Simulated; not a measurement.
# Vibrational modes of CdBr₂

CdBr₂ (space group R3̄m, No. 166), a = 3.917 Å and c = 18.284 Å. The arrows show how the atoms move in two of the vibrations at the zone centre; half a period later all arrows turn round. Modes computed with LDA by linear response (a plane-wave cutoff of 420 eV and 6 × 6 × 6 k-points).

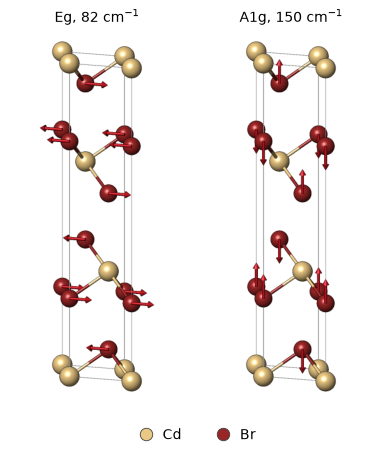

The Eg mode at 82 cm⁻¹ is twofold, so the motion can also point elsewhere; in it the Cd atom stays at rest and the Br atoms move. It absorbs no infrared light. The A1g mode at 150 cm⁻¹: only Br atoms move. It absorbs no infrared light.

Measured cost: 34 s on 4 threads of Intel Xeon Platinum 8488C (Sapphire Rapids), shared host (DFPT phonons, LDA, CdBr2, 3 atoms, k-mesh 6×6×6, cutoff 420 eV).
